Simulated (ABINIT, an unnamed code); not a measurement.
## CsH: vibrational entropy S against temperature, fitted and tested on a withheld row

System: CsH, 1 Cs and 1 H in the cell, space group Pm-3m. Cell as run: a = 3.637, b = 3.637, c = 3.637 Å, angles 90.0, 90.0, 90.0°, 2 atoms. From the study “CsH (Pm-3m): the gap against temperature”.

Method: DFT LDA, scalar-relativistic, plane waves, PseudoDojo norm-conserving pseudopotentials (ABINIT 10.8.3). Settings shared by all rows: cutoff 31 Ha, 6×6×6 k-mesh, nonlocal form spherical harmonics, fixed occupations, 2×2×2 q-mesh, DOS mesh 12×12×12. Electron-phonon coupling alone, on the mass shell and without the expansion of the lattice, changes the 2.42 eV Kohn-Sham gap of CsH (Pm-3m) by -138 meV at 0 K and by -101 meV at 300 K, in the last sum; the other sums gave +59, -87 and -131 meV at 0 K, so the value is not converged. These are harmonic frequencies at zero temperature: anharmonic shifts and linewidths and thermal expansion are left out. Spin-orbit coupling is left out, which can matter for the heavy elements here. The q mesh stands for a supercell only 7.3 Å across, so branches between the solved wavevectors are rough.

Harmonic thermodynamic functions per atom, summed over the density of states scaled to three modes an atom; melting is ignored.

The table, with one value held back:

| temperature (K) | vibrational entropy S (J/mol-atom/K) |
| --- | --- |
| 0 | 0.00 |
| 50 | 7.85 |
| 100 | 15.38 |
| 200 | 25.08 |
| 300 | ? |
| 400 | 38.48 |
| 500 | 43.44 |
| 600 | 47.65 |
| 700 | 51.28 |
| 800 | 54.47 |
| 900 | 57.31 |
| 1000 | 59.87 |

Fit the rows given and predict the vibrational entropy S at temperature = 300 K.

**Law.** At high temperature the harmonic entropy is S = 3R [ln(T/θ₀) + 1] + b/T², with kθ₀ the geometric mean of ħω, so S − 3R ln T is a straight line in 1/T² (3R = 24.943 J/(mol K), T in K). Only rows from 300 K up are used. In symbols, S − 3R ln T = c0 + c1 (10⁴/T²), with vibrational entropy S in J/mol-atom/K.

**Fit.** Least squares on 7 rows: the means are 0.026951 for 10⁴/T² and -111.949 for S − 3R ln T; the sums about the means are Sxx = 0.00210642 and Sxy = 0.0588593. So c1 = Sxy/Sxx = 27.9428 and c0 = -111.949 − c1 × 0.026951 = -112.702.

| temperature (K) | 10⁴/T² | S − 3R ln T | computed | fit | computed − fit |
| --- | --- | --- | --- | --- | --- |
| 400 | 0.0625 | -110.9675 | 38.48 | 38.492 | -0.012 |
| 500 | 0.04 | -111.5735 | 43.44 | 43.429 | 0.011 |
| 600 | 0.027778 | -111.9112 | 47.65 | 47.635 | 0.015 |
| 700 | 0.020408 | -112.1262 | 51.28 | 51.274 | 0.006 |
| 800 | 0.015625 | -112.2669 | 54.47 | 54.472 | -0.002 |
| 900 | 0.012346 | -112.3649 | 57.31 | 57.318 | -0.008 |
| 1000 | 0.01 | -112.4329 | 59.87 | 59.880 | -0.010 |

The intercept is 3R (1 − ln θ₀), so θ₀ = exp(1 − c0/3R) = 249 K, or 173 cm⁻¹.

**Prediction.** At temperature = 300 K, 10⁴/T² = 0.11111, the fit gives S − 3R ln T = -109.5973, so the law predicts 32.674 J/mol-atom/K. The computed value is 32.48 J/mol-atom/K, 0.194 below the prediction (0.6 % of it). The row lies beyond the fitted rows, so this is an extrapolation.

So the prediction fails: the law follows the fitted rows but not this one.

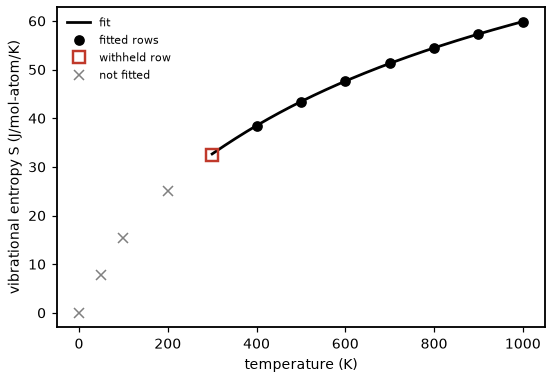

The rows, the fitted law and the withheld row.

Measured cost of this study's runs, whether or not they are used above (ABINIT, LDA, CsH, 2 atoms, k-mesh 6×6×6, cutoff 31 Ha), on shared hosts:

| run | q-mesh | hardware | wall time |
| --- | --- | --- | --- |
| single point | – | 2 MPI ranks of Arm Neoverse N1 | 11 s |
| phonons by linear response | 2×2×2 | 2 MPI ranks of Arm Neoverse N1 | 6.8 min |
| phonon density of states | 2×2×2 | 1 thread of Arm Neoverse N1 | 2.4 s |

Each time is that of one step. Some steps read the files of earlier runs, which need not all be listed here.

[Hosts, paths, dates, database ids (printed as entryN), source tags and the programs' standing remarks are cut or masked in the printed files.]
